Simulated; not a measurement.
# Ta2Cd2O7 (Fd-3m): the host for defect calculations

Before any defect goes in: Ta2Cd2O7 (Fd-3m) at rest, and how it screens a charge.

Calculated with an electronic-structure code; plane-wave PAW DFT, r2SCAN; relaxation of the host's cell and atoms; PAW set soft_1, in the first sound run; inputs show where later runs differ.

## 1. The structure

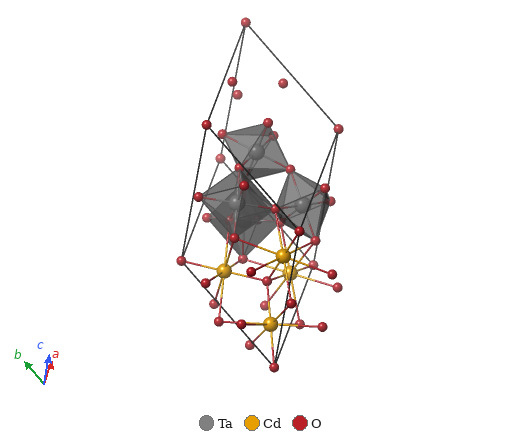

The cell as given, from a free direction (tantalum grey, cadmium orange, oxygen red). Bonds to atoms that aren't drawn are left out. Some periodic images of atoms are drawn too.

## 2. Host cell relaxation

Cell and atoms are relaxed together, until forces and stress fall under their thresholds.

Input file cell/input.yaml:

```yaml
crystal:
  lattice:
    - [0.0, 5.2047298, 5.2047298]
    - [5.2047298, 0.0, 5.2047298]
    - [5.2047298, 5.2047298, 0.0]
  atoms:
    - { symbol: Ta, position: [0.625, 0.625, 0.625] }
    - { symbol: Ta, position: [0.125, 0.625, 0.625] }
    - { symbol: Ta, position: [0.625, 0.625, 0.125] }
    - { symbol: Ta, position: [0.625, 0.125, 0.625] }
    - { symbol: Cd, position: [0.125, 0.125, 0.125] }
    - { symbol: Cd, position: [0.625, 0.125, 0.125] }
    - { symbol: Cd, position: [0.125, 0.125, 0.625] }
    - { symbol: Cd, position: [0.125, 0.625, 0.125] }
    - { symbol: O, position: [0.55714662, 0.55714662, 0.94285338] }
    - { symbol: O, position: [0.30714662, 0.30714662, 0.69285338] }
    - { symbol: O, position: [0.94285338, 0.55714662, 0.94285338] }
    - { symbol: O, position: [0.94285338, 0.55714662, 0.55714662] }
    - { symbol: O, position: [0.55714662, 0.94285338, 0.94285338] }
    - { symbol: O, position: [0.55714662, 0.94285338, 0.55714662] }
    - { symbol: O, position: [0.30714662, 0.69285338, 0.30714662] }
    - { symbol: O, position: [0.69285338, 0.30714662, 0.69285338] }
    - { symbol: O, position: [0.25, 0.25, 0.25] }
    - { symbol: O, position: [0.0, 0.0, 0.0] }
    - { symbol: O, position: [0.94285338, 0.94285338, 0.55714662] }
    - { symbol: O, position: [0.69285338, 0.30714662, 0.30714662] }
    - { symbol: O, position: [0.30714662, 0.69285338, 0.69285338] }
    - { symbol: O, position: [0.69285338, 0.69285338, 0.30714662] }
basis:
  ecutwfc: 500
  xc_grid: 2
hamiltonian:
  xc: r2scan
  pseudopotentials: { kind: paw, paw: { folder: soft_1 } }
kpoints:
  mp_grid: { grid: [5, 5, 5] }
scf:
  occupations: { method: fixed }
  max_iter: 100
relax:
  f_tol: 0.005
  max_steps: 60
  cell: {}
output:
  forces: true
  stress: true
checkpoint:
  write: "../cell.run"
  compress: false
  write_wavefunctions: false
  write_every: 100000
```

The run is started by

```bash
> dft run input.yaml --threads 8 --pin off --max-ram 15073MiB --backend cpu --events-out ev --progress --plain --runs-dir out
```

Numbers of over 12 decimals in the logs are rounded to 6 here.

What it wrote:

```text
[... repeated set-up lines and file paths are left out, and long positions are rounded to six places ...]
Engine: dft, aarch64-unknown-linux-gnu
Pseudopotentials: kind: paw
Pseudopotential: Ta, paw, valence charge 13, recommended cutoff 500 eV (meta_gga), soft_1/Ta.paw
Pseudopotential: Cd, paw, valence charge 20, recommended cutoff 500 eV (meta_gga), soft_1/Cd.paw
Pseudopotential: O, paw, valence charge 6, recommended cutoff 500 eV (meta_gga), soft_1/O.paw
Functional definition: r2SCAN
  parameter k0 = 0.174
  parameter k1 = 0.065
  parameter a1 = 4.9479
  exchange = r2scan_x(k0 = k0, k1 = k1, a1 = a1)
  correlation = r2scan_c
Crystal: 22 atoms, lattice volume = 281.984 Å³
Basis set: ecut = 500 eV, 7239 PW (Γ), exchange–correlation on 108×108×108 points (8 copies of the dense FFT grid, shifted against one another)
Bands: 130, of which v1, the nominal top of the filled ones, is band 108 counted from 1 (107 counted from 0)
Symmetry: 48 space group operations
Space group: Fd-3m (ITA 227), of the structure as read, at distance tolerance 6.6e-5 Å
k-points: 10 of 125
Non-local potential: Ta, projectors of the file, l = 0: 3, l = 1: 2, l = 2: 2, l = 3: 1
Non-local potential: Cd, projectors of the file, l = 0: 3, l = 1: 2, l = 2: 2, l = 3: 1
Non-local potential: O, projectors of the file, l = 0: 2, l = 1: 2, l = 2: 1
PAW form: soft (Blöchl's): semilocal exchange-correlation on the pseudo side does not see the compensation charge
PAW frozen core: Ta, regenerated for the run's functional (the file was generated under x = pbe(κ = 0.804, μ = 0.219515), c = pbe(β = 0.066725))
PAW frozen core: Cd, regenerated for the run's functional (the file was generated under x = pbe(κ = 0.804, μ = 0.219515), c = pbe(β = 0.066725))
PAW frozen core: O, regenerated for the run's functional (the file was generated under x = pbe(κ = 0.804, μ = 0.219515), c = pbe(β = 0.066725))
PAW one-centre angular grid: Ta, 590 points (default); XC on 160 Gauss nodes
PAW one-centre angular grid: Cd, 590 points (default); XC on 160 Gauss nodes
PAW one-centre angular grid: O, 302 points (default); XC on 160 Gauss nodes
Initial density: superposition of atomic densities (chi_scale 0.1, normalization cell, long waves kept (reshape's long-wave potential 0.22 eV rms))
Initial wavefunctions: pseudopotential atomic-orbital guess
Functional: x = r2scan, c = r2scan; τ floored in thin density (d = 2e-4 eV/Å³)
SCF iter   1: F=—  HF=-80835.626636 eV  |F-HF|=—  |Δ(HF+E_count)|=         —  Δρ=8.52e-2  dr2=1.85e1  dr2_τ=1.62e0  ethr=3.10e-3  ⟨swp⟩=4.0  Hψ=3650  notcnv=0  defer=159
preconditioner: auto → Resta (q_TF=auto, 2.610 Å⁻¹)  ε∞=5.1  [insulator: Δε(μ)=2.226 eV  Ē_g=13.525 eV  n_scr=64 (ndim 8)  ℏωp=27.3 eV  f_vac=0.009  ε∞_Penn≈5.1]
SCF iter   2: F=—  HF=-80832.422814 eV  |F-HF|=—  |Δ(HF+E_count)|=    3.20e0  Δρ=3.89e-2  dr2=3.24e0  dr2_τ=5.33e-1  ethr=3.10e-3  ⟨swp⟩=3.0  Hψ=2603  notcnv=0  defer=163
SCF iter   3: F=—  HF=-80832.628450 eV  |F-HF|=—  |Δ(HF+E_count)|=   2.06e-1  Δρ=1.47e-2  dr2=5.36e-1  dr2_τ=4.01e-2  ethr=1.50e-3  ⟨swp⟩=3.1  Hψ=2134  notcnv=0  defer=184
SCF iter   4: F=—  HF=-80832.655633 eV  |F-HF|=—  |Δ(HF+E_count)|=   2.72e-2  Δρ=5.45e-3  dr2=7.86e-2  dr2_τ=1.38e-2  ethr=2.48e-4  ⟨swp⟩=2.0  Hψ=2233  notcnv=0  defer=184
SCF iter   5: F=—  HF=-80832.648991 eV  |F-HF|=—  |Δ(HF+E_count)|=   6.64e-3  Δρ=1.97e-3  dr2=8.13e-3  dr2_τ=7.10e-4  ethr=3.64e-5  ⟨swp⟩=2.1  Hψ=1816  notcnv=0  defer=196
SCF iter   6: F=—  HF=-80832.651909 eV  |F-HF|=—  |Δ(HF+E_count)|=   2.92e-3  Δρ=1.53e-3  dr2=5.94e-3  dr2_τ=6.78e-4  ethr=3.76e-6  ⟨swp⟩=2.1  Hψ=1821  notcnv=0  defer=196
SCF iter   7: F=—  HF=-80832.650807 eV  |F-HF|=—  |Δ(HF+E_count)|=   1.10e-3  Δρ=2.58e-4  dr2=1.32e-4  dr2_τ=1.44e-5  ethr=2.75e-6  ⟨swp⟩=2.0  Hψ=1806  notcnv=0  defer=170
SCF iter   8: F=—  HF=-80832.650898 eV  |F-HF|=—  |Δ(HF+E_count)|=   9.11e-5  Δρ=9.44e-5  dr2=2.29e-5  dr2_τ=1.39e-6  ethr=6.09e-8  ⟨swp⟩=2.0  Hψ=2150  notcnv=0  defer=151
SCF iter   9: F=—  HF=-80832.650713 eV  |F-HF|=—  |Δ(HF+E_count)|=   1.85e-4  Δρ=1.38e-5  dr2=5.10e-7  dr2_τ=2.28e-8  ethr=1.06e-8  ⟨swp⟩=2.0  Hψ=1940  notcnv=0  defer=150
SCF iter  10: F=-80832.650713 eV  HF=-80832.650713 eV  |F-HF|=2.88e-8  |Δ(HF+E_count)|=   1.27e-7  Δρ=5.39e-6  dr2=6.77e-8  dr2_τ=3.23e-9  ethr=4.63e-11  ⟨swp⟩=4.0  Hψ=4251  notcnv=0
SCF 1 converged in 10 iterations: F = -80832.650713 eV  dr2 = 6.77e-8
  greatest PAW one-centre occupation: 1.001 electrons in one spin orbital (limit 2), on the Cd atom at site 4 (counted from 0), in its partial waves of l = 0
relax step   1: F+E_penalty+E_count = -80832.65071325 eV  Δ(F+E_penalty+E_count) = +0.000e0 eV  max|allowed force component| = 5.109e-2 eV/Å  Δτ_max = 0.0000 Å  P = -1.162 GPa  Ω = 281.984 Å³  (10 SCF iters, dr2 threshold 1.00e-7 eV, accepted)
[... the SCF cycles and remarks between the steps are left out from here to the last step ...]
relax step   2: F+E_penalty+E_count = -80832.65715951 eV  Δ(F+E_penalty+E_count) = -6.446e-3 eV  max|allowed force component| = 1.547e-3 eV/Å  Δτ_max = 0.0014 Å  P = +0.292 GPa  Ω = 279.979 Å³  energy of the carried Pulay correction = +1.376e-3 eV  (6 SCF iters, dr2 threshold 2.20e-6 eV, accepted)
relax step   3: F+E_penalty+E_count = -80832.65727035 eV  Δ(F+E_penalty+E_count) = -1.108e-4 eV  max|allowed force component| = 7.879e-4 eV/Å  Δτ_max = 0.0013 Å  P = -0.002 GPa  Ω = 280.465 Å³  energy of the carried Pulay correction = +1.041e-3 eV  (6 SCF iters, dr2 threshold 2.13e-7 eV, accepted)
Initial wavefunctions: pseudopotential atomic-orbital guess (no wavefunctions were taken with the density)
iter 1 solved again at ethr=2.26e-8 eV; its pass at ethr=3.10e-3 eV (dr2=4.88e-5 eV) is discarded
SCF iter   1: F=—  HF=-80832.656309 eV  |F-HF|=—  |Δ(HF+E_count)|=         —  Δρ=2.03e-5  dr2=1.52e-7  dr2_τ=6.89e-7  ethr=2.26e-8  ⟨swp⟩=3.9  Hψ=7161  notcnv=0  defer=197
SCF iter   2: F=—  HF=-80832.656161 eV  |F-HF|=—  |Δ(HF+E_count)|=   1.48e-4  Δρ=1.04e-5  dr2=4.46e-8  dr2_τ=3.21e-8  ethr=7.02e-11  ⟨swp⟩=2.4  Hψ=2234  notcnv=0  defer=152
SCF iter   3: F=—  HF=-80832.656161 eV  |F-HF|=—  |Δ(HF+E_count)|=   6.89e-8  Δρ=3.07e-6  dr2=1.34e-8  dr2_τ=4.06e-9  ethr=2.06e-11  ⟨swp⟩=2.0  Hψ=1910  notcnv=0  defer=152
SCF iter   4: F=—  HF=-80832.656161 eV  |F-HF|=—  |Δ(HF+E_count)|=   1.64e-9  Δρ=5.48e-7  dr2=1.03e-9  dr2_τ=4.99e-11  ethr=6.20e-12  ⟨swp⟩=2.0  Hψ=1907  notcnv=0  defer=152
SCF iter   5: F=-80832.656161 eV  HF=-80832.656161 eV  |F-HF|=1.02e-10  |Δ(HF+E_count)|=  2.91e-10  Δρ=2.52e-7  dr2=1.49e-10  dr2_τ=2.35e-11  ethr=1.00e-12  ⟨swp⟩=4.2  Hψ=4206  notcnv=0
SCF 4 converged in 5 iterations: F = -80832.656161 eV  dr2 = 1.49e-10
relax step   4: F+E_penalty+E_count = -80832.65616108 eV  Δ(F+E_penalty+E_count) = +1.109e-3 eV  max|allowed force component| = 8.430e-4 eV/Å  Δτ_max = 0.0000 Å  P = +0.000 GPa  Ω = 280.465 Å³  stress off target by 9.05e-5 GPa  SCF on the basis re-selected at this cell (its energy is not comparable with the rows above)  (5 SCF iters)
basis re-selected at this cell: Δ(F+E_penalty+E_count) = +1.109e-3 eV, ΔP = +0.002 GPa vs the last step (what re-selecting the basis moved, of the pressure what is left beyond the Pulay correction that the steps carried, after the strain that the cell walked [...]
SCF converged after 5 iterations
Free energy (F): -80832.656161 eV
Harris-Foulkes:  -80832.656161 eV  (|F-HF|=1.02e-10)
Internal energy: -80832.656161 eV  (E = F + TS)
E sigma→0 (E₀):  -80832.656161 eV
Fermi energy:    9.135166 eV
--- Per-component energies (eV) ---
  E_band       = -2661.113352
  E_kinetic    = 5690.309846
  E_local      = -20305.149489  (includes V_loc(G=0)·N_el)
  E_nonlocal   = 1188.782971
  E_hartree    = 8634.382813
  E_xc         = -2803.428423
  E_vxc        = -3323.649095  (∫ρ·V_xc dr)
  E_paw        = -52136.151442  (= ΣΔE_a)
  E_vpaw       = -3380.702958  (= ΣTr[D̂ρ^β])
  E_aug_tail   = 0.004363  (compensation charges beyond the density's cutoff)
  E_vtau       = 200.524961  (kinetic-family band-sum trace: ∫τ·v_τ [+ j·A + Jᵃ·Aᵃ] dr)
  E_ewald      = -21095.674415
  E_core_change = -5.732386  (= ΣΔE_core)
  E_smearing   = -0.000000  (= −TS)
  E_closure    = -0.000000  (closes the sum)
  Σ components = -80832.656161   (vs F -80832.656161, Δ=0.00e0)
--- Forces (eV/Å), atoms counted from 1 ---
  atom   1  Ta    -0.00000000    -0.00000000    -0.00000000
  atom   2  Ta     0.00000000    -0.00000000     0.00000000
  atom   3  Ta     0.00000000    -0.00000000     0.00000000
  atom   4  Ta     0.00000000    -0.00000000    -0.00000000
  atom   5  Cd     0.00000000    -0.00000000     0.00000000
  atom   6  Cd     0.00000000    -0.00000000     0.00000000
  atom   7  Cd     0.00000000    -0.00000000     0.00000000
  atom   8  Cd     0.00000000    -0.00000000    -0.00000000
  atom   9  O     -0.00000000     0.00000000    -0.00084303
  atom  10  O      0.00000000    -0.00000000    -0.00084303
  atom  11  O     -0.00000000     0.00084303    -0.00000000
  atom  12  O     -0.00084303    -0.00000000    -0.00000000
  atom  13  O      0.00084303    -0.00000000     0.00000000
  atom  14  O     -0.00000000    -0.00084303    -0.00000000
  atom  15  O      0.00000000    -0.00084303     0.00000000
  atom  16  O      0.00000000     0.00084303     0.00000000
  atom  17  O      0.00000000     0.00000000     0.00000000
  atom  18  O     -0.00000000    -0.00000000    -0.00000000
  atom  19  O      0.00000000    -0.00000000     0.00084303
  atom  20  O     -0.00084303     0.00000000    -0.00000000
  atom  21  O      0.00084303     0.00000000     0.00000000
  atom  22  O      0.00000000    -0.00000000     0.00084303
  max |Σ_I F_I| component: 7.81e-18 eV/Å
--- Stress (GPa, compression-positive) ---
        0.000091      -0.000000      -0.000000
       -0.000000       0.000091      -0.000000
       -0.000000      -0.000000       0.000091
  P = ⅓ Tr σ = 0.0001 GPa (0.001 kbar)
--- Relaxed structure (3 steps of the walk, 3 accepted, 1 SCFs on fresh bases) ---
  F+E_penalty+E_count = -80832.65616108 eV   max|allowed force component| = 8.430e-4 eV/Å   (the final SCF, on the basis selected at the relaxed cell)
  cell:  # Å, volume = 280.4653 Å³
    - [0, 5.195369, 5.195369]
    - [5.195369, 0, 5.195369]
    - [5.195369, 5.195369, 0]
  atoms:
    - { symbol: Ta, position: [0.625, 0.625, 0.625] }
    - { symbol: Ta, position: [0.125, 0.625, 0.625] }
    - { symbol: Ta, position: [0.625, 0.625, 0.125] }
    - { symbol: Ta, position: [0.625, 0.125, 0.625] }
    - { symbol: Cd, position: [0.125, 0.125, 0.125] }
    - { symbol: Cd, position: [0.625, 0.125, 0.125] }
    - { symbol: Cd, position: [0.125, 0.125, 0.625] }
    - { symbol: Cd, position: [0.125, 0.625, 0.125] }
    - { symbol: O, position: [0.557138, 0.557138, 0.942862] }
    - { symbol: O, position: [0.307138, 0.307138, 0.692862] }
    - { symbol: O, position: [0.942862, 0.557138, 0.942862] }
    - { symbol: O, position: [0.942862, 0.557138, 0.557138] }
    - { symbol: O, position: [0.557138, 0.942862, 0.942862] }
    - { symbol: O, position: [0.557138, 0.942862, 0.557138] }
    - { symbol: O, position: [0.307138, 0.692862, 0.307138] }
    - { symbol: O, position: [0.692862, 0.307138, 0.692862] }
    - { symbol: O, position: [0.25, 0.25, 0.25] }
    - { symbol: O, position: [0, 0, 0] }
    - { symbol: O, position: [0.942862, 0.942862, 0.557138] }
    - { symbol: O, position: [0.692862, 0.307138, 0.307138] }
    - { symbol: O, position: [0.307138, 0.692862, 0.692862] }
    - { symbol: O, position: [0.692862, 0.692862, 0.307138] }
```

The job ended after 24 s (8 threads of Arm Neoverse V1, shared host; peak memory 2.3 GiB).

The steps of the relaxation:

```csv
step,energy less that of the first step (eV),largest force component (eV/Å),pressure (GPa),volume (Å³)
1,0.0000,0.0511,-1.16,281.98
2,-0.0064,0.0015,0.29,279.98
3,-0.0066,0.0008,0.00,280.47
4*,-0.0054,0.0008,0.00,280.47
```

Relaxation steps marked * repeat the geometry before them on a plane-wave basis chosen anew for their cell, so energy and pressure can jump there.

Forces are held to the 48 operations that the run works with; a distortion that breaks them can't arise in this run.

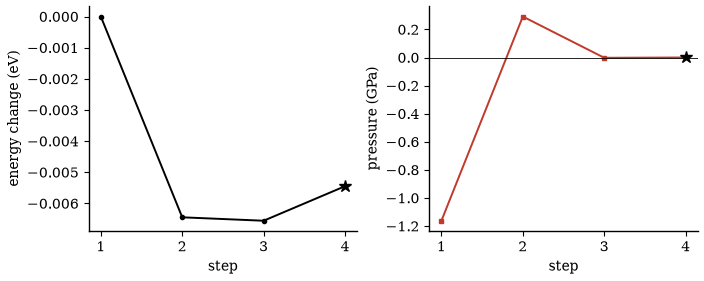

Energy and pressure along the relaxation. Stars mark steps on a basis chosen anew.

| conventional cell, symmetrised | before | after | change |
| --- | --- | --- | --- |
| a (Å) | 10.409 | 10.391 | -0.2 % |
| b (Å) | 10.409 | 10.391 | -0.2 % |
| c (Å) | 10.409 | 10.391 | -0.2 % |
| volume (Å³/atom) | 12.82 | 12.75 | -0.5 % |

Numbers from this step:

| Item | Value |
| --- | --- |
| pressure | 9.05e-5 GPa |

The relaxation ends with a largest force component of 8.4e-4 eV/Å and a pressure of 0.00 GPa.

(Part 1 of 4 ends here.)

[Logs are printed without paths, hosts, clocks, repeated set-up lines and the standing remarks that a program may print on its own settings, such as how far it seeks lower states.]

[Hosts, paths, dates, database ids (printed as entryN), source tags and the programs' standing remarks are cut or masked in the printed files.]

[Runs of the host that timed out are not shown.]

[For some hosts the program warned that the k-mesh of the response run may be too coarse for force constants and the static dielectric constant; such warnings are not always shown.]
